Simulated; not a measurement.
# Lattice dynamics of Be2B (Fm-3m), part 2 of 2

How does Be2B (Fm-3m) vibrate, and is this structure a minimum?

DFT PBEsol, scalar-relativistic, plane waves, PAW; PAW set soft_1.

So far. Step 4 (Relaxing to small forces for the phonons): The forces vanish by symmetry and the pressure is -0.005 GPa, within the tolerances set. The cell now holds 7.86 Å³/atom. Step 5 (Modes at Γ): Before it was imposed, the acoustic sum rule was missed by 2.3e-5 eV/Å². Small misses are needed for a sound result but don't prove that mesh and cutoff are converged. The lowest optical mode is real, 512 cm⁻¹. The relaxed cell has a = 4.553 Å (conventional setting).

### Step 6. Response at finite wavevector

Stability and thermal properties need the whole zone. Linear response on a 4×4×4 q mesh gives force constants as far as a supercell of that size would.

Input file input.yaml:

```yaml
crystal:
  lattice:
    - [0.0, 2.2763530371, 2.2763530371]
    - [2.2763530371, 0.0, 2.2763530371]
    - [2.2763530371, 2.2763530371, 0.0]
  atoms:
    - { symbol: Be, position: [0.25, 0.25, 0.25] }
    - { symbol: Be, position: [0.75, 0.75, 0.75] }
    - { symbol: B, position: [0.0, 0.0, 0.0] }
kpoints:
  mp_grid: { grid: [16, 16, 16] }
hamiltonian:
  xc: pbesol
  pseudopotentials: { kind: paw, paw: { folder: soft_1 }, xc_functional: pbe }
scf:
  occupations: { method: methfessel_paxton, width: 0.2 }
output:
  eigenvalues: true
phonons:
  method: dfpt
  qmesh: [4, 4, 4]
  temperatures: { t_max: 1000, t_step: 50 }
  qpath:
    path:
      - [[0.0, 0.0, 0.0], [0.5, 0.0, 0.5], [0.625, 0.25, 0.625]]
      - [[0.375, 0.375, 0.75], [0.0, 0.0, 0.0], [0.5, 0.5, 0.5], [0.5, 0.25, 0.75], [0.5, 0.0, 0.5]]
    npoints: 10
```

Command:

```console
> dft run input.yaml --threads 4 --pin off --max-ram 10240MiB --backend cpu --events-out ev --progress --plain --runs-dir out
```

Numbers of over 12 decimals in the logs are rounded to 6 here.

What it wrote:

```text
[...]
Crystal: 3 atoms, lattice volume = 23.591 Å³
Basis set: ecut = 420 eV, 459 PW (Γ), exchange–correlation on 48×48×48 points (8 copies of the dense FFT grid, shifted against one another)
Bands: 8, of which v1, the nominal top of the filled ones, is band 4 counted from 1 (3 counted from 0)
Symmetry: 48 space group operations
k-points: 145 of 4096
[...]
SCF iter   1: F=—  HF=-333.511160 eV  |F-HF|=—  |Δ(HF+E_count)|=         —  Δρ=4.83e-2  dr2=8.17e-1  ethr=3.10e-3  ⟨swp⟩=5.2  Hψ=8098  notcnv=0
[...]
SCF iter   7: F=-333.216153 eV  HF=-333.216153 eV  |F-HF|=1.14e-13  |Δ(HF+E_count)|=  1.05e-10  S|Δr|=    0.00e0  Δρ=7.83e-8  dr2=7.48e-13  ethr=1.00e-12  ⟨swp⟩=6.1  Hψ=4213  notcnv=0
SCF 1 converged in 7 iterations: F = -333.216153 eV  dr2 = 7.48e-13
[...]
phonons: the bands overlap, so this run is a metal and interpolates without the dipole-dipole term. If the crystal is really an insulator or semiconductor, its LO-TO splitting is missing
NSCF: frozen V_eff on 145 k-points
[...]
DFPT response loops at q = (0, 0, 0) (fractional): preconditioner auto → Kerker (q_TF=auto, 2.228 Å⁻¹) (partly filled bands, converged f_vac=0.000); β = 1.00, the filter's whole step (`scf.mixing.beta` (0.50) is not read by the response loops under this deck's `scf.mixing.preconditioner`; to damp them name `kerker` or `kerker_dos`, under which they read `scf.mixing.beta`, and type it under 1.00, their step now; both keys bind the ground state too); Broyden in place of MSR1
[...]
SCF converged after 7 iterations
[...]
Free energy (F): -333.216153 eV
[...]
Internal energy: -333.215738 eV  (E = F + TS)
E sigma→0 (E₀):  -333.216049 eV
Entropy (-TS):   -0.000416 eV (-0.139 meV/atom)
Fermi energy:    6.924932 eV
[...]
--- Band table (eV; the first three rows and the last of 145) ---
[...]
--- Phonons (Γ-DFPT): 2 representative perturbations + reference (Σ response iterations 5) ---
  ASR residual: 2.353e-5 → 0.000e0 eV/Å²; symmetrization residual: 1.335e-7 eV/Å²
  ASR residual per site (eV/Å²): 3.71e-6 3.71e-6 2.35e-5
  Γ frequencies (cm⁻¹): 0.00 0.00 0.00 512.15 512.15 512.15 704.14 704.14 704.14
--- Phonons (arbitrary-q DFPT): 8 irreducible q on the 4×4×4 mesh ---
  q = [0.0000, 0.0000, 0.0000] (star 1, of the zone-centre solve; hermiticity 2.17e-8, symmetrization 2.74e-15): 0.00 0.00 0.00 512.15 512.15 512.15 704.14 704.14 704.14
  q = [0.0000, 0.0000, 0.2500] (star 8, 2 solved perturbations on 2176 of 4096 k-point pairs; hermiticity 1.17e-8, symmetrization 2.81e-15): 220.59 220.59 360.12 486.52 493.87 493.87 642.35 705.41 705.41
[...]
q = [0.0000, 0.2500, 0.2500] (star 6, 4 solved perturbations in 3616 linear systems a pass and spin channel, the states on 1160 of 4096 k-point pairs; hermiticity 1.34e-8, symmetrization 3.92e-15): 285.89 285.89 385.34 469.91 503.01 503.01 668.48 690.57 690.57
[...]
sum rule: each row above includes the acoustic sum rule's correction from the zone centre's row sums; it moved no ω² by more than (0.77 cm⁻¹)²
  mesh force constants: q→R imaginary residual 2.04e-18; ASR residual 2.353e-5 → 0.000e0 eV/Å²; symmetrization residual 3.553e-15 eV/Å²
  interpolated dispersion: 62 rows × 9 modes
  density of states and harmonic sums: on the 24×24×24 q-mesh, interpolated from the force constants of a 4×4×4 supercell (no non-analytic term)
  largest difference from the sums on the solved wave vectors: F 8.36e-3 eV, S 1.24e-5 and C_V 4.02e-6 eV/K
  zero-point energy: 0.290682 eV/cell   skipped modes (ω ≤ 0): 3   left out of the sums: 2.41e-5 of the cell's modes: C_V's classical limit lies that fraction below 3 k_B per atom; for a crystal, a wire or a layer, F and S can be off by more, and a phonons.interpolated_qmesh denser along its periods is the remedy for the sampling
```

It took 94 s on 4 threads of AMD EPYC 7R13 (Zen 3), shared host; peak memory 2.1 GiB; 5.8 min of CPU time.

Numbers from this step:

| Property | Result |
| --- | --- |
| sum-rule residual before enforcement | 2.35e-5 eV/Å² |
| lowest frequency on the path | 0 cm⁻¹ |
| highest frequency on the path or at a solved wavevector | 720.7 cm⁻¹ |
| mean frequency | 521 cm⁻¹ |
| Debye temperature (second moment) | 1000 K |
| logarithmic mean frequency | 500.6 cm⁻¹ |
| lowest mode on the q mesh (acoustic modes at Γ apart) | 220.6 cm⁻¹ |
| zero-point energy per atom | 96.89 meV |
| heat capacity at 300 K | 15.21 J/(mol atoms K) |
| vibrational entropy at 300 K | 8.883 J/(mol atoms K) |

Frequencies (cm⁻¹) solved at each irreducible wavevector; negative means imaginary. Frequencies by wavevector, by row:

```csv
q in reciprocal lattice units,star,mode 1,mode 2,mode 3,mode 4,mode 5,mode 6,mode 7,mode 8,mode 9
0 0 0,1,0,0,0,512.1,512.1,512.1,704.1,704.1,704.1
0 0 0.25,8,220.6,220.6,360.1,486.5,493.9,493.9,642.4,705.4,705.4
0 0 -0.5,4,331.7,331.7,481.1,481.1,506.1,566.9,662.5,702.7,702.7
0 0.25 0.25,6,285.9,285.9,385.3,469.9,503,503,668.5,690.6,690.6
0 0.25 -0.5,24,382.9,391.4,465.4,465.9,521,548.3,655.2,692.5,697
0 0.25 -0.25,12,329.5,363.9,455.1,488.2,496.5,501.2,654.6,660.4,714.7
0 -0.5 -0.5,3,419.4,419.4,481.3,481.3,482.9,514.3,652.1,686.9,686.9
0.25 -0.5 -0.25,6,413.2,434.7,471.5,471.5,493.2,614.9,660.4,660.4,700.2
```

Interpolated from a 4×4×4 q mesh. Phonon branches along the path, in cm⁻¹:

```csv
point,branch 1,branch 2,branch 3,branch 4,branch 5,branch 6,branch 7,branch 8,branch 9
Γ,0,0,0,512,512,512,704,704,704
X,419,419,481,481,483,514,652,687,687
U,429,434,439,476,501,576,647,688,698
jump to K,429,434,439,476,501,576,647,688,698
Γ,0,0,0,512,512,512,704,704,704
L,332,332,481,481,506,567,662,703,703
W,413,435,472,472,493,615,660,660,700
X,419,419,481,481,483,514,652,687,687
```

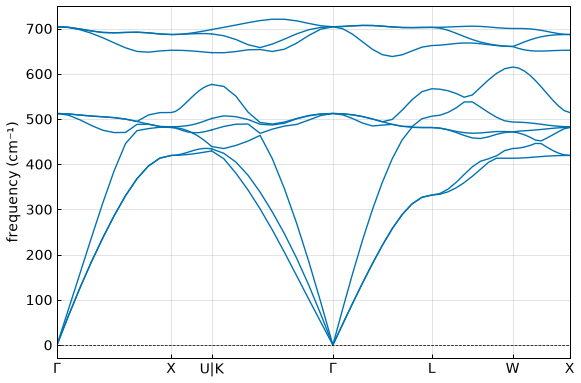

Phonon branches along the path.

The phonon density of states has structure finer than the step of the table below, so its rows give means over 25 cm⁻¹, whole bins alone (the curve runs from 5 to 725 cm⁻¹). Peaks (cm⁻¹: height): 415.0: 0.0242, 475.0: 0.0727, 655.0: 0.0564, 705.0: 0.0602.

Tetrahedra on a 24×24×24 mesh, mean over bins of 10 cm-1. Interpolated from a 4×4×4 q mesh. The phonon density of states by wavenumber; means over each step:

```csv
wavenumber (cm⁻¹),phonon density of states (1/cm⁻¹/cell)
25,2.2e-5
50,9.2e-5
75,2.2e-4
100,4.0e-4
125,6.6e-4
150,9.7e-4
175,0.00138
200,0.00190
225,0.00256
250,0.00341
275,0.00454
300,0.00620
325,0.00943
350,0.0122
375,0.0132
400,0.0171
425,0.0133
450,0.0189
475,0.0553
500,0.0409
525,0.0174
550,0.0112
575,0.00666
600,0.00213
625,0.00116
650,0.0312
675,0.0346
700,0.0454
```

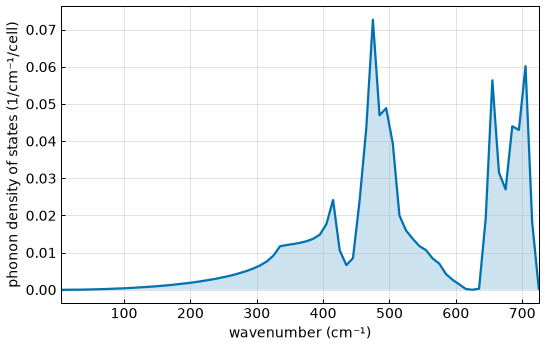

Phonon density of states, plotted against wavenumber.

The partial phonon density of states has structure finer than the step of the table below, so its rows give means over 50 cm⁻¹, whole bins alone (the curve runs from -10 to 752 cm⁻¹). Peaks (cm⁻¹: height): B 474.1: 0.00777, 656.3: 0.0352, 704.2: 0.0301; Be 411.8: 0.0187, 474.1: 0.0568, 699.4: 0.0227.

Phonopy on the run's constants, 21x21x21 mesh, Gaussian sigma 5.4 cm-1. Interpolated from a 4×4×4 q mesh. Table of partial phonon density of states by wavenumber; means over each step; values in 1/cm⁻¹/cell:

```csv
wavenumber (cm⁻¹),B,Be
50,3.8e-5,6.4e-5
100,1.5e-4,2.5e-4
150,3.9e-4,6.4e-4
200,7.2e-4,0.00116
250,0.00135,0.00219
300,0.00238,0.00395
350,0.00421,0.00764
400,0.00360,0.0127
450,0.00334,0.0218
500,0.00421,0.0355
550,0.00117,0.0101
600,1.0e-4,0.00241
650,0.0177,0.00659
700,0.0205,0.0150
```

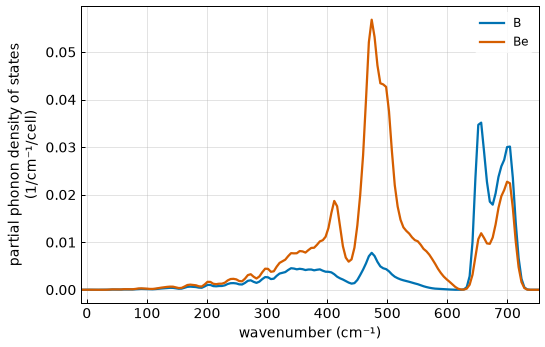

Partial phonon density of states, plotted against wavenumber.

Harmonic thermodynamic functions per atom, from the density of states. Interpolated from a 4×4×4 q mesh. Thermodynamic functions, by row:

```csv
T (K),F_vib (meV/atom),S (J/mol-atom/K),C_V (J/mol-atom/K)
0,96.89,0,0
50,96.89,0.043,0.145
100,96.78,0.493,1.723
200,94.76,3.902,9.258
300,88.17,8.883,15.21
400,76.39,13.77,18.63
500,59.79,18.16,20.6
600,38.92,22.03,21.8
700,14.27,25.46,22.58
800,-13.72,28.51,23.1
900,-44.71,31.25,23.47
1000,-78.41,33.74,23.74
```

Harmonic mean-square displacement, third of the trace. Interpolated from a 4×4×4 q mesh. Mean square displacements, by row:

```csv
T (K),Be1 U_eq (Å²),Be2 U_eq (Å²),B3 U_eq (Å²)
0,0.00408,0.00408,0.00305
100,0.00419,0.00419,0.00315
300,0.00564,0.00564,0.00424
600,0.00926,0.00926,0.00686
```

Symmetry leaves 8 wavevectors to solve. The lowest mode among them, the acoustic zeros apart, lies at q = (0, 0, 0.25) and is real, 221 cm⁻¹.

### Step 7. Finite displacements in a supercell

Finite displacements in a 2×2×2 supercell give force constants from forces alone. They are exact at the wavevectors that the supercell holds, where they check the linear-response result.

Edit input.yaml of step 6 so:

```diff
@@ -19,4 +19,4 @@
 phonons:
-  method: dfpt
-  qmesh: [4, 4, 4]
+  method: fd
+  supercell: [2, 2, 2]
   temperatures: { t_max: 1000, t_step: 50 }
```

What it wrote:

```text
[...]
Crystal: 24 atoms, lattice volume = 188.729 Å³
Basis set: ecut = 420 eV, 3695 PW (Γ), exchange–correlation on 90×90×90 points (8 copies of the dense FFT grid, shifted against one another)
Bands: 36, of which v1, the nominal top of the filled ones, is band 28 counted from 1 (27 counted from 0)
Symmetry: 384 space group operations
k-points: 29 of 512
[...]
SCF iter   1: F=—  HF=-2665.729226 eV  |F-HF|=—  |Δ(HF+E_count)|=         —  Δρ=9.35e-8  dr2=7.65e-12  ethr=1.12e-12  ⟨swp⟩=6.8  Hψ=3581  notcnv=0
[...]
SCF iter   2: F=-2665.729226 eV  HF=-2665.729226 eV  |F-HF|=1.36e-12  |Δ(HF+E_count)|=  1.82e-12  S|Δr|=    0.00e0  Δρ=5.16e-8  dr2=2.05e-12  ethr=1.00e-12  ⟨swp⟩=3.0  Hψ=2702  notcnv=0
SCF 1 converged in 2 iterations: F = -2665.729226 eV  dr2 = 2.05e-12
[...]
Symmetry: 8 space group operations
k-points: 59 of 512 (time reversal used)
[...]
SCF iter   7: F=-2665.729181 eV  HF=-2665.729181 eV  |F-HF|=0.00e0  |Δ(HF+E_count)|=  2.27e-12  S|Δr|=    0.00e0  Δρ=1.56e-8  dr2=7.42e-13  ethr=1.00e-12  ⟨swp⟩=5.1  Hψ=8746  notcnv=0
SCF 2 converged in 7 iterations: F = -2665.729181 eV  dr2 = 7.42e-13
[...]
Symmetry: 6 space group operations
k-points: 65 of 512 (time reversal used)
[...]
SCF iter   7: F=-2665.729200 eV  HF=-2665.729200 eV  |F-HF|=1.36e-12  |Δ(HF+E_count)|=  3.64e-12  S|Δr|=    0.00e0  Δρ=3.04e-8  dr2=3.28e-12  ethr=1.00e-12  ⟨swp⟩=5.1  Hψ=9617  notcnv=0
SCF 3 converged in 7 iterations: F = -2665.729200 eV  dr2 = 3.28e-12
[...]
SCF iter   5: F=-2665.729200 eV  HF=-2665.729200 eV  |F-HF|=0.00e0  |Δ(HF+E_count)|=  1.36e-12  S|Δr|=    0.00e0  Δρ=1.32e-8  dr2=3.04e-13  ethr=1.00e-12  ⟨swp⟩=4.7  Hψ=8398  notcnv=0
SCF 4 converged in 5 iterations: F = -2665.729200 eV  dr2 = 3.04e-13
[...]
SCF converged after 2 iterations
[...]
Free energy (F): -2665.729226 eV
[...]
Internal energy: -2665.725901 eV  (E = F + TS)
E sigma→0 (E₀):  -2665.728395 eV
Entropy (-TS):   -0.003326 eV (-0.139 meV/atom)
Fermi energy:    6.924931 eV
[...]
--- Band table (eV; the first three rows and the last of 29) ---
  k-point 0: bands = [... 24 lower, 7.5216, 7.5216, 7.5216, 7.5216, 7.5216, 9.7554, 9.7554, 9.7554, ... 4 higher]
  k-point 1: bands = [... 24 lower, 7.2815, 7.2815, 7.2815, 7.5605, 7.5605, 8.8911, 9.5025, 9.5025, ... 4 higher]
  k-point 2: bands = [... 24 lower, 6.7284, 6.7284, 6.7284, 7.4719, 7.6796, 7.6796, 9.0275, 9.0275, ... 4 higher]
  k-point 28: bands = [... 24 lower, 5.3151, 5.3151, 5.3151, 5.3151, 7.3974, 7.3974, 7.3974, 7.3974, ... 4 higher]
--- Phonons: 3 displaced members + reference (amplitude 0.0025 Å, Σ member SCF iterations 19) ---
  symmetry images taken by strict's conditions (phonons.symmetry_images: auto; settled by no image being taken that strict refuses)
  ASR residual: 8.311e-5 → 0.000e0 eV/Å²; symmetrization residual: 1.943e-5 eV/Å²
  largest component of a force at the reference: 3.6e-17 eV/Å
  ASR residual per site (eV/Å²): 8.31e-5 8.31e-5 2.88e-5
  Γ frequencies (cm⁻¹): 0.00 0.00 0.00 512.15 512.15 512.15 704.14 704.14 704.14
[...]
```

Elapsed: 18 s, on 4 threads; peak memory 0.84 GiB; 70 s of CPU time.

Numbers from this step:

```
atoms in the supercell                                  : 24
sum-rule residual before enforcement                    : 8.31e-5 eV/Å²
highest frequency on the path or at a solved wavevector : 704.1 cm⁻¹
```

Interpolated from a 2×2×2 supercell, rough between the solved points. Phonon branches along the path, in cm⁻¹:

```csv
point,branch 1,branch 2,branch 3,branch 4,branch 5,branch 6,branch 7,branch 8,branch 9
Γ,0,0,0,512,512,512,704,704,704
X,419,419,481,481,483,514,652,687,687
U,432,434,452,477,488,551,659,674,687
jump to K,432,434,452,477,488,551,659,674,687
Γ,0,0,0,512,512,512,704,704,704
L,332,332,481,481,506,567,662,703,703
W,449,454,465,468,468,553,664,664,684
X,419,419,481,481,483,514,652,687,687
```

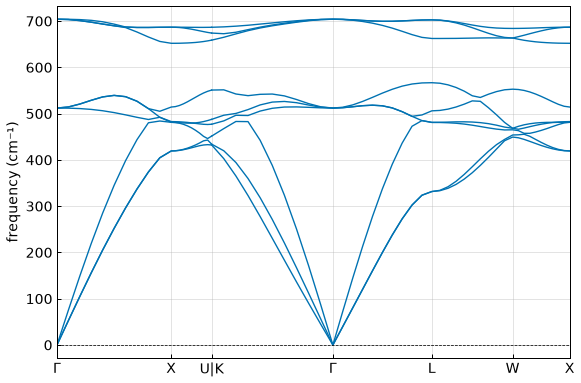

Phonon branches along the path.

The phonon density of states has structure finer than the step of the table below, so its rows give means over 50 cm⁻¹, whole bins alone (the curve runs from 5 to 705 cm⁻¹). Peaks (cm⁻¹: height): 485.0: 0.0604, 685.0: 0.0974.

Tetrahedra on a 24×24×24 mesh, mean over bins of 10 cm-1. Interpolated from a 2×2×2 supercell, rough between the solved points. The phonon density of states by wavenumber; means over each step:

```csv
wavenumber (cm⁻¹),phonon density of states (1/cm⁻¹/cell)
50,1.6e-4
100,6.3e-4
150,0.00143
200,0.00263
250,0.00441
300,0.00743
350,0.0122
400,0.0129
450,0.0117
500,0.0452
550,0.0212
600,0
650,0.0147
```

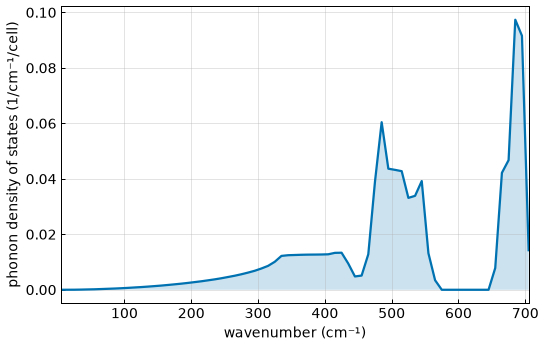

Phonon density of states against wavenumber.

At Γ the two methods differ by at most 0.0 cm⁻¹.

### Step 8. Results

```json
{
 "space group after relaxation (within 0.01 Å)": "Fm-3m",
 "volume per atom": "7.86 Å³",
 "electronic character": "no gap on this mesh",
 "highest optical mode at the zone centre (no LO-TO term)": "704 cm⁻¹",
 "lowest optical zone-centre mode": "512 cm⁻¹",
 "lowest mode on the q mesh (acoustic modes at Γ apart)": "221 cm⁻¹",
 "highest frequency on the path or at a solved wavevector": "721 cm⁻¹",
 "zero-point energy per atom": "96.9 meV",
 "heat capacity at 300 K": "15.2 J/(mol atoms K)",
 "vibrational entropy at 300 K": "8.88 J/(mol atoms K)",
 "Debye temperature (second moment)": "1000 K",
 "imaginary modes on the 4×4×4 q mesh": "none"
}
```

In words: The structure is a minimum as far as tested: no mode is imaginary at the 8 irreducible wavevectors of the 4×4×4 mesh, and the softest away from the acoustic zeros lies at 221 cm⁻¹. The optical modes at Γ span 512 to 704 cm⁻¹. Finite displacements and linear response differ by 0.0 cm⁻¹ in the highest zone-centre mode. With no gap, or one that is small against the smearing, the frequencies hang on the k mesh and the smearing, most of all near Kohn anomalies. The phonon runs are without spin polarisation, although the cell has an odd electron count. The PAW files were made for PBE and serve the other functionals too. These are harmonic frequencies at zero temperature: anharmonic shifts, linewidths and thermal expansion are left out.

[Logs are printed without paths, hosts, clocks, repeated set-up lines and the standing remarks that a program may print on its own settings, such as how far it seeks lower states.]

[Hosts, paths, dates, database ids (printed as entryN), source tags and the programs' standing remarks are cut or masked in the printed files.]
